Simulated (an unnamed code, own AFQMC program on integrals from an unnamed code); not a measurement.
**O2 (singlet): AFQMC on the coupled-cluster ladder at distance O1–O2 = 2.228 Å, 6-31G**

Aim: compute O2 (singlet) with auxiliary-field quantum Monte Carlo on the same integrals as coupled cluster, and set the energies side by side.

Computed with the unnamed code, Gaussian basis, and an in-house AFQMC program on its integrals; all values are calculated. Level: 6-31G, frozen cores.

To be run: Full CI; PBE (unrestricted); r2SCAN (unrestricted); PBE0 (unrestricted); B3LYP (unrestricted); CCSD(T) on RHF; wB97M-V (unrestricted); B2PLYP (unrestricted); Full CI in the symmetry of the determinant; Full CI; CCSDT(Q) on RHF; CCSDTQ on RHF; Phaseless AFQMC, CISD trial on RHF; Free-projection AFQMC, CISD trial on RHF; UHF; CCSD(T) on UHF; Full CI; Full CI (triplet); CCSDT(Q) on UHF; Free-projection AFQMC, CISD trial on UHF.

10 further runs of the same task are left out: 10 that didn't finish.

### Step 1. The geometry

The geometry derives from a PBE0/def2-TZVP stationary point (not a proven minimum). One bond is set to the value named and the two fragments are kept rigid.

2 atoms, charge 0, spin multiplicity 1.

Atoms are counted from 1 here; the program's logs count them from 0.

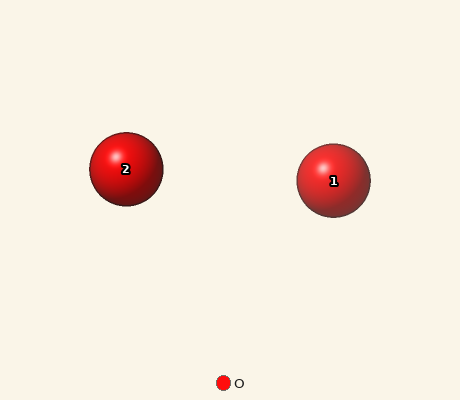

The geometry (oxygen red); atoms are numbered from 1 in the order of the file.

As a file:

| atom | x (Å) | y (Å) | z (Å) |
| --- | --- | --- | --- |
| O1 | 0.0000 | 0.0000 | 0.0000 |
| O2 | 0.0000 | 0.0000 | 2.2280 |

### Step 2. Full CI

in.yaml

```yaml
crystal:
  periodic: [false, false, false]
  atoms:
    - {symbol: O, position_ang: [0.000000, 0.000000, 0.000000]}
    - {symbol: O, position_ang: [0.000000, 0.000000, 2.228000]}
basis:
  gaussian: {orbitals: 6-31G}
correlation: {method: fci, electrons: outside_noble_gas}
```

On the command line:

```bash
dft run in.yaml --threads 1 --pin off --events-out ev --progress --plain --max-ram 24576MiB --backend cuda --devices 0, --max-vram 18GiB
```

Standard output (excerpt; [...] marks lines left out):

```text
Functional definition: HF
  name "HF"
  cite "Fock, Z. Phys. 61, 126 (1930) doi:10.1007/BF01340294"
  parent pbe
[...]
261 factors; integrals over basis functions are off by at most 2.5e-8 eV
[...]
mean field -4063.18750830 eV, -149.3193868025 hartree, gradient 6.3e-7 eV, S^2 0.000000; 24 other end points of the search recorded, 0 dependent functions left out; unrestricted orbitals would lower it
[...]
determinant -4062.63414557 eV, -149.2990510974 hartree, with singles and doubles -4067.77759883 eV, -149.4880695182 hartree
determinant -4062.21933414 eV, -149.2838070586 hartree, with singles and doubles -4067.32401168 eV, -149.4714004979 hartree
determinant -4062.63414557 eV, -149.2990510974 hartree, with singles and doubles -4067.83570273 eV, -149.4902047973 hartree
determinant -4062.21933414 eV, -149.2838070586 hartree, with singles and doubles -4067.77101335 eV, -149.4878275063 hartree
unrestricted determinant -4067.39912163 eV, -149.4741607376 hartree, S^2 1.9438
2 core orbitals not correlated: weight in the atoms' cores, before any rotation towards them, 1.000 or more for the frozen orbitals, at most 0.000 for the correlated occupied ones
reference -4062.63414557 eV, -149.2990510974 hartree; 6, 6 occupied and 10, 10 virtual orbitals, 261 factors
state -4073.09034600 eV, -149.6833093756 hartree
Total energy: -4073.09034600 eV, -149.6833093756 hartree
```

It took 50 s on 1 × NVIDIA H100 80GB HBM3 with 1 thread of AMD EPYC 7R13 (Zen 3), shared host; peak host memory 1.5 GiB.

From the report: 8,014,464 determinants, symmetry B1g.

### Step 3. PBE (unrestricted)

Edit in.yaml of step 2 so:

```diff
@@ -7,2 +7,4 @@
   gaussian: {orbitals: 6-31G}
-correlation: {method: fci, electrons: outside_noble_gas}
+magnetization: {spin_polarized: true, initial_magnetization: 0}
+hamiltonian: {xc: {name: PBE}}
+output: {orbitals: {seedname: orbitals}}
```

On the command line:

```bash
dft run in.yaml --threads 1 --pin off --events-out ev --progress --plain --max-ram 8192MiB --backend cpu
```

Standard output (excerpt; [...] marks lines left out):

```text
Functional definition: PBE
  name "PBE"
  cite "Perdew, Burke & Ernzerhof, Phys. Rev. Lett. 77, 3865 (1996) doi:10.1103/PhysRevLett.77.3865"
  parent pbe
[...]
152 factors; integrals over basis functions are off by at most 1.5e-4 eV
[...]
mean field -4080.60270884 eV, -149.9593836179 hartree, gradient 6.6e-6 eV, S^2 1.694344; 26 other end points of the search recorded, 0 dependent functions left out
reference -4080.60271756 eV, -149.9593839386 hartree; 8, 8 occupied and 10, 10 virtual orbitals, 152 factors
Total energy: -4080.60271756 eV, -149.9593839386 hartree
```

It took 2.8 s on 1 thread of AMD EPYC 7R13 (Zen 3), shared host; peak memory 1.5 GiB.

From the report: ⟨S²⟩ of the determinant 1.694 (pure singlet: 0.00). The determinant is far from a pure spin state, so its energy mixes those of several spin states (harmless only where they are near-degenerate, as at dissociation).

### Step 4. r2SCAN (unrestricted)

Edit in.yaml of step 3 so:

```diff
@@ -8,3 +8,2 @@
 magnetization: {spin_polarized: true, initial_magnetization: 0}
-hamiltonian: {xc: {name: PBE}}
-output: {orbitals: {seedname: orbitals}}
+hamiltonian: {xc: {name: r2SCAN}}
```

The command is unchanged.

Standard output (excerpt; [...] marks lines left out):

```text
Functional definition: r2SCAN
  name "r2SCAN"
  cite "Furness, Kaplan, Ning, Perdew & Sun, J. Phys. Chem. Lett. 11, 8208 (2020) doi:10.1021/acs.jpclett.0c02405"
  cite "Furness, Kaplan, Ning, Perdew & Sun, J. Phys. Chem. Lett. 11, 9248 (2020) doi:10.1021/acs.jpclett.0c03077"
  parent r2scan
[...]
152 factors; integrals over basis functions are off by at most 1.5e-4 eV
[...]
mean field -4083.11924448 eV, -150.0518645969 hartree, gradient 2.9e-6 eV, S^2 1.824835; 27 other end points of the search recorded, 0 dependent functions left out
reference -4083.11924676 eV, -150.0518646809 hartree; 8, 8 occupied and 10, 10 virtual orbitals, 152 factors
Total energy: -4083.11924676 eV, -150.0518646809 hartree
```

It took 12 s on 1 thread of AMD EPYC 7R13 (Zen 3), shared host; peak memory 1.5 GiB.

From the report: ⟨S²⟩ of the determinant 1.825 (pure singlet: 0.00). The determinant is far from a pure spin state, so its energy mixes those of several spin states (harmless only where they are near-degenerate, as at dissociation).

### Step 5. PBE0 (unrestricted)

Edit in.yaml of step 4 so:

```diff
@@ -8,2 +8,3 @@
 magnetization: {spin_polarized: true, initial_magnetization: 0}
-hamiltonian: {xc: {name: r2SCAN}}
+hamiltonian: {xc: {name: PBE0}}
+output: {orbitals: {seedname: orbitals}}
```

The command is unchanged.

Standard output (excerpt; [...] marks lines left out):

```text
Functional definition: PBE0
  name "PBE0"
  cite "Adamo & Barone, J. Chem. Phys. 110, 6158 (1999) doi:10.1063/1.478522"
  cite "Perdew, Burke & Ernzerhof, Phys. Rev. Lett. 77, 3865 (1996) doi:10.1103/PhysRevLett.77.3865"
  parent pbe
[...]
152 factors; integrals over basis functions are off by at most 1.5e-4 eV
[...]
mean field -4080.95824596 eV, -149.9724493661 hartree, gradient 4.1e-6 eV, S^2 1.865752; 9 other end points of the search recorded, 0 dependent functions left out
reference -4080.95825258 eV, -149.9724496096 hartree; 8, 8 occupied and 10, 10 virtual orbitals, 152 factors
Total energy: -4080.95825258 eV, -149.9724496096 hartree
```

Wall time 1.4 s (1 thread of AMD EPYC 7R13 (Zen 3), shared host); peak memory 1.5 GiB.

From the report: ⟨S²⟩ of the determinant 1.866 (pure singlet: 0.00). The determinant is far from a pure spin state, so its energy mixes those of several spin states (harmless only where they are near-degenerate, as at dissociation).

### Step 6. B3LYP (unrestricted)

Edit in.yaml of step 5 so:

```diff
@@ -8,3 +8,2 @@
 magnetization: {spin_polarized: true, initial_magnetization: 0}
-hamiltonian: {xc: {name: PBE0}}
-output: {orbitals: {seedname: orbitals}}
+hamiltonian: {xc: {name: B3LYP}}
```

The command is unchanged.

Standard output (excerpt; [...] marks lines left out):

```text
Functional definition: B3LYP
  name "B3LYP"
  cite "Stephens, Devlin, Chabalowski & Frisch, J. Phys. Chem. 98, 11623 (1994) doi:10.1021/j100096a001"
  cite "Becke, Phys. Rev. A 38, 3098 (1988) doi:10.1103/PhysRevA.38.3098"
  cite "Lee, Yang & Parr, Phys. Rev. B 37, 785 (1988) doi:10.1103/PhysRevB.37.785"
  cite "Vosko, Wilk & Nusair, Can. J. Phys. 58, 1200 (1980) doi:10.1139/p80-159"
[...]
152 factors; integrals over basis functions are off by at most 1.5e-4 eV
[...]
mean field -4085.13884046 eV, -150.1260833804 hartree, gradient 4.7e-6 eV, S^2 1.832730; 12 other end points of the search recorded, 0 dependent functions left out
reference -4085.13892650 eV, -150.1260865422 hartree; 8, 8 occupied and 10, 10 virtual orbitals, 152 factors
Total energy: -4085.13892650 eV, -150.1260865422 hartree
```

It took 1.9 s on 1 thread of AMD EPYC 7R13 (Zen 3), shared host; peak memory 1.5 GiB.

From the report: ⟨S²⟩ of the determinant 1.833 (pure singlet: 0.00). The determinant is far from a pure spin state, so its energy mixes those of several spin states (harmless only where they are near-degenerate, as at dissociation).

### Step 7. CCSD(T) on RHF

Edit in.yaml of step 6 so:

```diff
@@ -7,3 +7,3 @@
   gaussian: {orbitals: 6-31G}
-magnetization: {spin_polarized: true, initial_magnetization: 0}
-hamiltonian: {xc: {name: B3LYP}}
+magnetization: {spin_polarized: false}
+correlation: {method: ccsd_t, electrons: outside_noble_gas, hamiltonian_folder: ham}
```

On the command line:

```bash
dft run in.yaml --threads 1 --pin off --events-out ev --progress --plain --max-ram 24576MiB --backend cuda --devices 0, --max-vram 18GiB
```

Standard output (excerpt; [...] marks lines left out):

```text
Functional definition: HF
  name "HF"
  cite "Fock, Z. Phys. 61, 126 (1930) doi:10.1007/BF01340294"
  parent pbe
[...]
152 factors; integrals over basis functions are off by at most 1.5e-4 eV
[...]
mean field -4063.18739835 eV, -149.3193827621 hartree, gradient 6.1e-7 eV, S^2 0.000000; 24 other end points of the search recorded, 0 dependent functions left out; unrestricted orbitals would lower it
[...]
determinant -4063.18739835 eV, -149.3193827621 hartree, with singles and doubles -4067.94111917 eV, -149.4940787801 hartree
determinant -4062.63407462 eV, -149.2990484899 hartree, with singles and doubles -4067.77737535 eV, -149.4880613055 hartree
determinant -4062.35376997 eV, -149.2887474839 hartree, with singles and doubles -4067.18864004 eV, -149.4664256819 hartree
determinant -4062.21918009 eV, -149.2838013974 hartree, with singles and doubles -4067.32372228 eV, -149.4713898627 hartree
determinant -4057.26767101 eV, -149.1018367950 hartree, with singles and doubles -4069.24692418 eV, -149.5420662288 hartree
[...]
determinant -4057.26767101 eV, -149.1018367950 hartree, with singles and doubles -4072.57496705 eV, -149.6643695485 hartree
unrestricted determinant -4069.67626586 eV, -149.5578442445 hartree, S^2 1.9679
2 core orbitals not correlated: weight in the atoms' cores, before any rotation towards them, 1.000 or more for the frozen orbitals, at most 0.000 for the correlated occupied ones
reference -4057.26767101 eV, -149.1018367950 hartree; 6, 6 occupied and 10, 10 virtual orbitals, 152 factors
second order -20.20403972 eV of doubles, -0.00000000 eV of singles
cycle   1  -10.66321290 eV  change    -1.0e0 eV  update   1.2e-1
[...]
cycle  27  -15.30719300 eV  change    6.2e-6 eV  update   2.6e-6
perturbative correction -2.33922207 eV, -0.0859648256 hartree
WARN: in the space of 8 natural orbitals, full CI finds another state of this spin 0.284 eV below this run's state, or below the method's energy where it doesn't find this run's state
WARN: the results are in doubt because among natural orbitals full CI differs from the method by +1.531 eV
Total energy: -4074.91408609 eV, -149.7503305878 hartree
In doubt: among natural orbitals full CI differs from the method by +1.531 eV
```

Run time: 23 s. Hardware: 1 × NVIDIA H100 80GB HBM3 with 1 thread of AMD EPYC 7R13 (Zen 3), shared host; peak host memory 1.5 GiB.

From the report: correlation -17.6464 eV; T1 0.037; largest double amplitude 0.77. The program marks this result as in doubt; its last lines say why.

This run also writes the integrals to the folder ham.

### Step 8. wB97M-V (unrestricted)

in.yaml

```yaml
crystal:
  periodic: [false, false, false]
  atoms:
    - {symbol: O, position_ang: [0.000000, 0.000000, 0.000000]}
    - {symbol: O, position_ang: [0.000000, 0.000000, 2.228000]}
basis:
  gaussian: {orbitals: 6-31G}
magnetization: {spin_polarized: true, initial_magnetization: 0}
hamiltonian: {xc: {name: wB97M-V}}
output: {orbitals: {seedname: orbitals}}
```

On the command line:

```bash
dft run in.yaml --threads 1 --pin off --events-out ev --progress --plain --max-ram 8192MiB --backend cpu
```

Standard output (excerpt; [...] marks lines left out):

```text
Functional definition: wB97M-V
  name "wB97M-V"
  cite "Mardirossian & Head-Gordon, J. Chem. Phys. 144, 214110 (2016) doi:10.1063/1.4952647"
  cite "Becke, J. Chem. Phys. 107, 8554 (1997) doi:10.1063/1.475007"
  cite "Vydrov & Van Voorhis, J. Chem. Phys. 133, 244103 (2010) doi:10.1063/1.3521275"
  # Of w^i u^j: cxij and so on, Table III.
[...]
  gx(w, u) = 1 - cx + cx01*u + cx10*w
  gss(w, u) = css00 + css04*u^4 + css10*w + css20*w^2 + css43*w^4*u^3
  gos(w, u) = cos00 + cos10*w + (cos20 + cos21*u)*w^2 + (cos60 + cos61*u)*w^6
[...]
      + integral(e_c_pw_mod_opposite_spin*gos(b97_w_opposite, b97_u_opposite)) + vv10(b, c)
152 factors; integrals over basis functions are off by at most 1.5e-4 eV
78 factors; integrals over basis functions are off by at most 3.1e-6 eV
[...]
mean field -4084.11427384 eV, -150.0884312517 hartree, gradient 3.6e-6 eV, S^2 1.873450; 9 other end points of the search recorded, 0 dependent functions left out
reference -4084.11428403 eV, -150.0884316259 hartree; 8, 8 occupied and 10, 10 virtual orbitals, 152 factors
Total energy: -4084.11428403 eV, -150.0884316259 hartree
```

It took 5 s on 1 thread of AMD EPYC 7R13 (Zen 3), shared host; peak memory 1.5 GiB.

From the report: ⟨S²⟩ of the determinant 1.873 (pure singlet: 0.00). The determinant is far from a pure spin state, so its energy mixes those of several spin states (harmless only where they are near-degenerate, as at dissociation).

### Step 9. B2PLYP (unrestricted)

Edit in.yaml of step 8 so:

```diff
@@ -8,3 +8,3 @@
 magnetization: {spin_polarized: true, initial_magnetization: 0}
-hamiltonian: {xc: {name: wB97M-V}}
-output: {orbitals: {seedname: orbitals}}
+hamiltonian: {xc: {name: B2PLYP}}
+correlation: {electrons: outside_noble_gas}
```

The command is unchanged.

Standard output (excerpt; [...] marks lines left out):

```text
Functional definition: B2PLYP
  name "B2PLYP"
  cite "Grimme, J. Chem. Phys. 124, 034108 (2006) doi:10.1063/1.2148954"
  cite "Becke, Phys. Rev. A 38, 3098 (1988) doi:10.1103/PhysRevA.38.3098"
  cite "Lee, Yang & Parr, Phys. Rev. B 37, 785 (1988) doi:10.1103/PhysRevB.37.785"
[...]
152 factors; integrals over basis functions are off by at most 1.5e-4 eV
[...]
mean field -4080.22838432 eV, -149.9456274455 hartree, gradient 2.5e-7 eV, S^2 1.925828; 13 other end points of the search recorded, 0 dependent functions left out
2 core orbitals not correlated: weight in the atoms' cores, before any rotation towards them, 1.000 or more for the frozen orbitals, at most 0.000 for the correlated occupied ones
reference -4080.22843933 eV, -149.9456294673 hartree; 6, 6 occupied and 10, 10 virtual orbitals, 152 factors
second order -3.40459776 eV of doubles, -0.00000000 eV of singles
Total energy: -4081.14768073 eV, -149.9794109655 hartree
```

Wall time 2 s (1 thread of AMD EPYC 7R13 (Zen 3), shared host); peak memory 1.5 GiB.

From the report: ⟨S²⟩ of the determinant 1.926 (pure singlet: 0.00). The determinant is far from a pure spin state, so its energy mixes those of several spin states (harmless only where they are near-degenerate, as at dissociation).

### Step 10. Full CI in the symmetry of the determinant

in.yaml

```yaml
crystal:
  periodic: [false, false, false]
  atoms:
    - {symbol: O, position_ang: [0.000000, 0.000000, 0.000000]}
    - {symbol: O, position_ang: [0.000000, 0.000000, 2.228000]}
basis:
  gaussian: {orbitals: 6-31G, occupation: {up: {"Ag": 3, "B1u": 2, "B2g": 1, "B2u": 1, "B3u": 1}, down: {"Ag": 3, "B1u": 2, "B2g": 1, "B2u": 1, "B3u": 1}}}
correlation: {method: fci, electrons: outside_noble_gas}
```

On the command line:

```bash
dft run in.yaml --threads 1 --pin off --events-out ev --progress --plain --max-ram 24576MiB --backend cuda --devices 0, --max-vram 18GiB
```

Standard output (excerpt; [...] marks lines left out):

```text
Functional definition: HF
  name "HF"
  cite "Fock, Z. Phys. 61, 126 (1930) doi:10.1007/BF01340294"
  parent pbe
[...]
261 factors; integrals over basis functions are off by at most 2.5e-8 eV
[...]
mean field -4057.26778896 eV, -149.1018411293 hartree, gradient 1.6e-6 eV, S^2 0.000000; 0 other end points of the search recorded, 0 dependent functions left out; unrestricted orbitals would lower it
[...]
unrestricted determinant -4067.39912163 eV, -149.4741607376 hartree, S^2 1.9438
2 core orbitals not correlated: weight in the atoms' cores, before any rotation towards them, 1.000 or more for the frozen orbitals, at most 0.000 for the correlated occupied ones
reference -4057.26778896 eV, -149.1018411293 hartree; 6, 6 occupied and 10, 10 virtual orbitals, 261 factors
state -4073.09013474 eV, -149.6833016121 hartree
Total energy: -4073.09013474 eV, -149.6833016121 hartree
```

Run time: 8.5 s. Hardware: 1 × NVIDIA H100 80GB HBM3 with 1 thread of AMD EPYC 7R13 (Zen 3), shared host; peak host memory 1.5 GiB.

From the report: 8,019,904 determinants, symmetry Ag.

### Step 11. Full CI

in.yaml

```yaml
hamiltonian:
  integrals:
    folder: ../ham
correlation: {method: fci}
```

The command is unchanged.

Standard output:

```text
Functional definition: HF
  name "HF"
  cite "Fock, Z. Phys. 61, 126 (1930) doi:10.1007/BF01340294"
  parent pbe
  exchange = exact_x
  correlation = 0
reference -4057.26767101 eV, -149.1018367950 hartree; 6, 6 occupied and 10, 10 virtual orbitals, 152 factors
state -4073.08999238 eV, -149.6832963804 hartree
Total energy: -4073.08999238 eV, -149.6832963804 hartree
```

Run time: 17 s. Hardware: 1 × NVIDIA H100 80GB HBM3 with 1 thread of AMD EPYC 7R13 (Zen 3), shared host; peak host memory 1.5 GiB.

From the report: 8,014,464 determinants.

### Step 12. CCSDT(Q) on RHF

in.yaml

```yaml
crystal:
  periodic: [false, false, false]
  atoms:
    - {symbol: O, position_ang: [0.000000, 0.000000, 0.000000]}
    - {symbol: O, position_ang: [0.000000, 0.000000, 2.228000]}
basis:
  gaussian: {orbitals: 6-31G}
magnetization: {spin_polarized: false}
correlation: {method: ccsdt_q, electrons: outside_noble_gas}
```

The command is unchanged.

Standard output (excerpt; [...] marks lines left out):

```text
Functional definition: HF
  name "HF"
  cite "Fock, Z. Phys. 61, 126 (1930) doi:10.1007/BF01340294"
  parent pbe
[...]
261 factors; integrals over basis functions are off by at most 2.5e-8 eV
[...]
mean field -4063.18750830 eV, -149.3193868025 hartree, gradient 6.3e-7 eV, S^2 0.000000; 24 other end points of the search recorded, 0 dependent functions left out; unrestricted orbitals would lower it
[...]
determinant -4063.18750830 eV, -149.3193868025 hartree, with singles and doubles -4067.94131388 eV, -149.4940859353 hartree
determinant -4062.63414557 eV, -149.2990510974 hartree, with singles and doubles -4067.77760006 eV, -149.4880695635 hartree
determinant -4062.35390311 eV, -149.2887523770 hartree, with singles and doubles -4067.18885851 eV, -149.4664337105 hartree
determinant -4062.21933414 eV, -149.2838070586 hartree, with singles and doubles -4067.32401168 eV, -149.4714004979 hartree
determinant -4057.26778896 eV, -149.1018411293 hartree, with singles and doubles -4069.24708124 eV, -149.5420720009 hartree
[...]
determinant -4057.26778896 eV, -149.1018411293 hartree, with singles and doubles -4072.57498316 eV, -149.6643701408 hartree
[...]
unrestricted determinant -4069.67635173 eV, -149.5578474005 hartree, S^2 1.9679
2 core orbitals not correlated: weight in the atoms' cores, before any rotation towards them, 1.000 or more for the frozen orbitals, at most 0.000 for the correlated occupied ones
reference -4057.26778896 eV, -149.1018411293 hartree; 6, 6 occupied and 10, 10 virtual orbitals, 261 factors
second order -20.20408506 eV of doubles, -0.00000000 eV of singles
cycle   1  -10.66326974 eV  change    -1.0e0 eV  update   1.3e-1
[...]
cycle  45  -16.38530153 eV  change    1.6e-7 eV  update   4.4e-7
perturbative correction 1.16585518 eV, 0.0428443876 hartree
WARN: in the space of 8 natural orbitals, full CI finds another state of this spin 0.272 eV below this run's state, or below the method's energy where it doesn't find this run's state
WARN: the results are in doubt because among natural orbitals full CI differs from the method by -0.547 eV
Total energy: -4072.48723531 eV, -149.6611454667 hartree
In doubt: among natural orbitals full CI differs from the method by -0.547 eV
```

Wall time 14 s (1 × NVIDIA H100 80GB HBM3 with 1 thread of AMD EPYC 7R13 (Zen 3), shared host); peak host memory 1.5 GiB.

From the report: correlation -15.2194 eV; T1 0.037; largest double amplitude 0.83. Mind the lines of doubt at the end of the log.

(Continued in part 2 of 2.)
